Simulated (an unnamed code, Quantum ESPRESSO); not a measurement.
**HoHg (Pm-3m): what goes wrong in a phonon run**

Wanted: the program's answer to mistakes in the inputs for HoHg (Pm-3m).

Method: DFT PBEsol, scalar-relativistic, plane waves, PseudoDojo norm-conserving, 4f in core pseudopotentials, in Quantum ESPRESSO 7.5.

## 1. Starting point

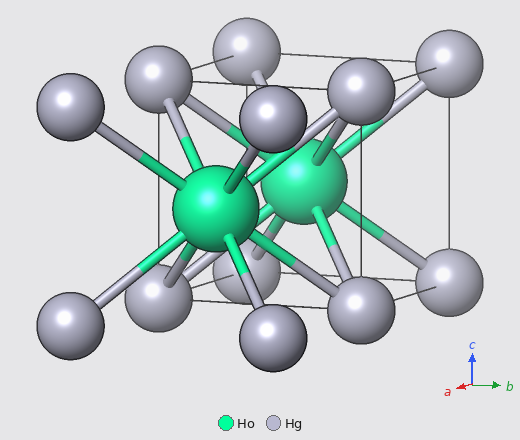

The starting structure, seen slightly off an axis (holmium green, mercury light grey). 2×1×1 cells are drawn. Some periodic images of atoms are drawn too.

## 2. Ground state

Perturbation theory inherits every error of the wavefunctions, so the threshold is set near the limit of the arithmetic. Occupations are smeared.

scf.in

```
 &control
    calculation='scf',
    prefix='x',
    outdir='./tmp',
    pseudo_dir='./pseudo',
    tprnfor=.true.,
    tstress=.true.,
 /
 &system
    ibrav=0,
    nat=2,
    ntyp=2,
    ecutwfc=58.0,
    input_dft='pbesol',
    occupations='smearing',
    smearing='mv',
    degauss=0.02,
 /
 &electrons
    conv_thr=1.0d-12,
    mixing_beta=0.7,
    electron_maxstep=100,
 /
ATOMIC_SPECIES
 Ho    164.9303  Ho.upf
 Hg    200.5920  Hg.upf
CELL_PARAMETERS angstrom
     3.631749024    0.000000000    0.000000000
     0.000000000    3.631749024    0.000000000
     0.000000000    0.000000000    3.631749024
ATOMIC_POSITIONS crystal
 Ho     0.500000000   0.500000000   0.500000000
 Hg     0.000000000   0.000000000   0.000000000
K_POINTS automatic
 8 8 8 0 0 0
```

Launch:

```console
$ OMP_NUM_THREADS=1 mpirun -n 4 pw.x -nk 4 -in scf.in > scf.out
```

Log:

```text
[banners, grids, parts of the stress and lines that vanish by symmetry left out]
Program PWSCF v.7.5
     IMPORTANT: XC functional enforced from input :
     Exchange-correlation= PBESOL
                           (   1   4  10   8   0   0   0)
[...]
kinetic-energy cutoff     =      58.0000  Ry
     charge density cutoff     =     232.0000  Ry
     scf convergence threshold =      1.0E-12
[...]
Exchange-correlation= PBESOL
                           (   1   4  10   8   0   0   0)
[...]
48 Sym. Ops., with inversion, found
[...]
number of k points=    35  Marzari-Vanderbilt smearing, width (Ry)=  0.0200
[...]
End of self-consistent calculation
[...]
the Fermi energy is    14.6323 ev
!    total energy              =    -421.29629814 Ry
[...]
convergence has been achieved in  11 iterations
[...]
atom    1 type  1   force =     0.00000000    0.00000000    0.00000000
     atom    2 type  2   force =     0.00000000    0.00000000    0.00000000
     Total force =     0.000000     Total SCF correction =     0.000000
[...]
total   stress  (Ry/bohr**3)                   (kbar)     P=       -0.49
[...]
XML data file, charge density, pseudopotentials, collected wavefunctions

   JOB DONE.
```

Run time: 10 s. Hardware: 4 MPI ranks of Arm Neoverse V1, shared host; 40 s of CPU time.

Read from the output:

* volume per atom: 23.95 Å³
* pressure: -0.04900 GPa
* gap on the k-mesh: 0 eV

The cell stands at -0.049 GPa, close enough for phonons.

## 3. Zone-centre response

At q = 0 one unit cell holds all displacements; symmetry groups them into irreducible representations that are solved one by one. With smeared occupations no response to a homogeneous field can be asked.

ph.in

```
phonons
 &inputph
    prefix='x',
    outdir='./tmp',
    fildyn='g.dyn',
    tr2_ph=1.0d-18,
    alpha_mix(1)=0.4,
    nmix_ph=8,
 /
0.000000000 0.000000000 0.000000000
```

Launch:

```console
$ OMP_NUM_THREADS=1 mpirun -n 4 ph.x -nk 4 -in ph.in > ph.out
```

Log:

```text
[banners, grids, parts of the stress and lines that vanish by symmetry left out]
[banner, memory and clock lines left out]
Program PHONON v.7.5

     ./tmp/x.save/

     IMPORTANT: XC functional enforced from input :
     Exchange-correlation= PBESOL
                           (   1   4  10   8   0   0   0)
     Any further DFT definition will be discarded
     Please, verify this is what you really want

     G-vector sticks info

     Reading collected, re-writing distributed wavefunctions in ./tmp/

     Number and degeneracy of irreps per q-point
       N         xq(1)         xq(2)         xq(3)   N irreps
       1   0.000000000   0.000000000   0.000000000       2
        3   3

     Calculation of q =    0.0000000   0.0000000   0.0000000

     phonons

     bravais-lattice index     =            0
     lattice parameter (alat)  =       6.8630  a.u.
     unit-cell volume          =     323.2541 (a.u.)^3
     number of atoms/cell      =            2
     number of atomic types    =            2
     kinetic-energy cut-off    =      58.0000  Ry
     charge density cut-off    =     232.0000  Ry
     convergence threshold     =      1.0E-18
     beta                      =       0.4000
     number of iterations used =            8
     Exchange-correlation= PBESOL
                           (   1   4  10   8   0   0   0)

     celldm(1)=    6.86301  celldm(2)=    0.00000  celldm(3)=    0.00000
     celldm(4)=    0.00000  celldm(5)=    0.00000  celldm(6)=    0.00000

     crystal axes: (cart. coord. in units of alat)
               a(1) = (  1.0000  0.0000  0.0000 )
               a(2) = (  0.0000  1.0000  0.0000 )
               a(3) = (  0.0000  0.0000  1.0000 )

     reciprocal axes: (cart. coord. in units 2 pi/alat)
               b(1) = (  1.0000  0.0000  0.0000 )
               b(2) = (  0.0000  1.0000  0.0000 )
               b(3) = (  0.0000  0.0000  1.0000 )

     Atoms inside the unit cell:

     Cartesian axes

     site n.  atom      mass           positions (alat units)
        1  Ho    164.9303   tau(    1) = (    0.50000    0.50000    0.50000  )
        2  Hg    200.5920   tau(    2) = (    0.00000    0.00000    0.00000  )

     Computing dynamical matrix for
                    q = (   0.0000000   0.0000000   0.0000000 )

     49 Sym.Ops. (with q -> -q+G )

     G cutoff =  276.7946  (  19309 G-vectors)     FFT grid: ( 36, 36, 36)

     number of k points=    35  Marzari-Vanderbilt smearing, width (Ry)=  0.0200
                       cart. coord. in units 2pi/alat
        k(    1) = (   0.0000000   0.0000000   0.0000000), wk =   0.0039062
        k(    2) = (   0.0000000   0.0000000   0.1250000), wk =   0.0234375
        k(    3) = (   0.0000000   0.0000000   0.2500000), wk =   0.0234375
        [... further k-points left out ...]

     PseudoPot. # 1 for Ho read from file:
     ./pseudo/Ho.upf
     Pseudo is Norm-conserving + core correction, Zval = 11.0
     Using radial grid of 1866 points,  7 beta functions with:
                l(1) =   0
                l(2) =   0
                l(3) =   1
                l(4) =   1
                l(5) =   2
                l(6) =   2
                l(7) =   3

     PseudoPot. # 2 for Hg read from file:
     ./pseudo/Hg.upf
     Pseudo is Norm-conserving + core correction, Zval = 20.0
     Using radial grid of 1246 points,  7 beta functions with:
                l(1) =   0
                l(2) =   0
                l(3) =   1
                l(4) =   1
                l(5) =   2
                l(6) =   2
                l(7) =   3

     Mode symmetry, O_h (m-3m)  point group:

     Atomic displacements:
     There are    2 irreducible representations

     Representation     1      3 modes -  To be done

     Representation     2      3 modes -  To be done

     Alpha used in Ewald sum =   2.2000

     Representation #   1 modes #   1   2   3

     Self-consistent Calculation
      thresh= 1.000E-02 alpha_mix =  0.400 |ddv_scf|^2 =  1.560E-05
      thresh= 3.950E-04 alpha_mix =  0.400 |ddv_scf|^2 =  1.051E-07
      thresh= 3.242E-05 alpha_mix =  0.400 |ddv_scf|^2 =  1.339E-08
      thresh= 1.157E-05 alpha_mix =  0.400 |ddv_scf|^2 =  5.224E-10
      thresh= 2.286E-06 alpha_mix =  0.400 |ddv_scf|^2 =  5.256E-12
      thresh= 2.293E-07 alpha_mix =  0.400 |ddv_scf|^2 =  3.822E-13
      thresh= 6.182E-08 alpha_mix =  0.400 |ddv_scf|^2 =  1.258E-14
      thresh= 1.121E-08 alpha_mix =  0.400 |ddv_scf|^2 =  2.363E-16
      thresh= 1.537E-09 alpha_mix =  0.400 |ddv_scf|^2 =  8.938E-18
      thresh= 2.990E-10 alpha_mix =  0.400 |ddv_scf|^2 =  2.127E-19

     End of self-consistent calculation

     Convergence has been achieved

     Representation #   2 modes #   4   5   6

     Self-consistent Calculation
      thresh= 1.000E-02 alpha_mix =  0.400 |ddv_scf|^2 =  1.308E-06
      thresh= 1.144E-04 alpha_mix =  0.400 |ddv_scf|^2 =  5.324E-08
      thresh= 2.307E-05 alpha_mix =  0.400 |ddv_scf|^2 =  3.057E-09
      thresh= 5.529E-06 alpha_mix =  0.400 |ddv_scf|^2 =  1.958E-10
      thresh= 1.399E-06 alpha_mix =  0.400 |ddv_scf|^2 =  1.861E-12
      thresh= 1.364E-07 alpha_mix =  0.400 |ddv_scf|^2 =  9.723E-14
      thresh= 3.118E-08 alpha_mix =  0.400 |ddv_scf|^2 =  5.390E-15
      thresh= 7.342E-09 alpha_mix =  0.400 |ddv_scf|^2 =  3.131E-17
      thresh= 5.595E-10 alpha_mix =  0.400 |ddv_scf|^2 =  2.271E-18
      thresh= 1.507E-10 alpha_mix =  0.400 |ddv_scf|^2 =  1.251E-19

     End of self-consistent calculation

     Convergence has been achieved

     Number of q in the star =    1
     List of q in the star:
          1   0.000000000   0.000000000   0.000000000

     Diagonalizing the dynamical matrix

     q = (    0.000000000   0.000000000   0.000000000 )

 **************************************************************************
     freq (    1) =      -0.211822 [THz] =      -7.065607 [cm-1]
     freq (    2) =      -0.211822 [THz] =      -7.065607 [cm-1]
     freq (    3) =      -0.211822 [THz] =      -7.065607 [cm-1]
     freq (    4) =       2.629973 [THz] =      87.726467 [cm-1]
     freq (    5) =       2.629973 [THz] =      87.726467 [cm-1]
     freq (    6) =       2.629973 [THz] =      87.726467 [cm-1]
 **************************************************************************

     Mode symmetry, O_h (m-3m)  point group:

     freq (   1-   3) =         -7.1  [cm-1]   --> T_1u G_15  G_4- I
     freq (   4-   6) =         87.7  [cm-1]   --> T_1u G_15  G_4- I
```

Elapsed: 2.5 min, on 4 MPI ranks.

Numbers from this step:

```
largest acoustic frequency at the zone centre before the sum rule : -7.07 cm⁻¹
highest optical zone-centre mode (no LO-TO term)                  : 87.73 cm⁻¹
lowest optical zone-centre mode                                   : 87.73 cm⁻¹
```

The acoustic modes at Γ come out as far as 7.1 cm⁻¹ from zero, where they should vanish, a small numerical error.

## 4. Zone-centre response: too few response iterations

It starts from a fresh copy of the ground state of step 2.

ph.in

```
phonons
 &inputph
    prefix='x',
    outdir='./tmp',
    fildyn='b.dyn',
    tr2_ph=1.0d-18,
    alpha_mix(1)=0.4,
    nmix_ph=8,
    niter_ph=3,
 /
0.000000000 0.000000000 0.000000000
```

Log:

```text
[banners, grids, parts of the stress and lines that vanish by symmetry left out]
[banner, memory and clock lines left out]
Program PHONON v.7.5

[...]
Exchange-correlation= PBESOL
                           (   1   4  10   8   0   0   0)
[...]
kinetic-energy cut-off    =      58.0000  Ry
     charge density cut-off    =     232.0000  Ry
     convergence threshold     =      1.0E-18
[...]
Exchange-correlation= PBESOL
                           (   1   4  10   8   0   0   0)
[...]
q = (   0.0000000   0.0000000   0.0000000 )
     49 Sym.Ops. (with q -> -q+G )
     G cutoff =  276.7946  (  19309 G-vectors)     FFT grid: ( 36, 36, 36)
     number of k points=    35  Marzari-Vanderbilt smearing, width (Ry)=  0.0200
[...]
Mode symmetry, O_h (m-3m)  point group:
[...]
Representation #   1 modes #   1   2   3
[...]
End of self-consistent calculation

     No convergence has been achieved
```

It took 21 s on 4 MPI ranks.

The run stopped without converging: “No convergence has been achieved”.

The fault: too few response iterations.

The loop was cut before tr2_ph was met; niter_ph has to be raised, or the run recovered.

## 5. Ground state: a wrong count of atoms

A fault is put into the input on purpose.

scf.in: that of step 2 with these lines changed.

```diff
@@ -10,3 +10,3 @@
     ibrav=0,
-    nat=2,
+    nat=3,
     ntyp=2,
@@ -19,5 +19,5 @@
  &electrons
-    conv_thr=1.0d-12,
+    conv_thr=1.0d-10,
     mixing_beta=0.7,
-    electron_maxstep=100,
+    electron_maxstep=60,
  /
```

Launch:

```console
$ OMP_NUM_THREADS=1 mpirun -n 4 pw.x -nk 4 -in scf.in > scf.out
```

Log:

```text
[banner, memory and clock lines left out]
Program PWSCF v.7.5

 %%%%%%%%%%%%%%%%%%%%%%%%%%%%%%%%%%%%%%%%%%%%%%%%%%%%%%%%%%%%%%%%%%%%%%%%%%%%%%
     Error in routine read_cards (3):
     wrong number of columns in ATOMIC_POSITIONS
 %%%%%%%%%%%%%%%%%%%%%%%%%%%%%%%%%%%%%%%%%%%%%%%%%%%%%%%%%%%%%%%%%%%%%%%%%%%%%%

     stopping ...
[abort message of the MPI launcher left out]
[abort message of the MPI launcher left out]
```

Wall time 0.52 s (4 MPI ranks).

The program refused the input: “Error in routine read_cards (3): wrong number of columns in ATOMIC_POSITIONS”.

The fault: a wrong count of atoms.

The count has to match the list of positions.

## 6. Results

```
Too few response iterations (ph.x) : not converged: No convergence has been achieved
A wrong count of atoms (pw.x)      : refused: Error in routine read_cards (3): wrong number of columns in ATOMIC_POSITIONS
```

An error message ends the chain for a wrong count of atoms. With too few response iterations the run ends without a converged result.

[Host names and launcher messages were left out of these logs when they were recorded.]

[Logs are printed without paths, hosts, clocks, repeated set-up lines and the standing remarks that a program may print on its own settings, such as how far it seeks lower states.]

[Hosts, paths, dates, database ids (printed as entryN), source tags and the programs' standing remarks are cut or masked in the printed files.]
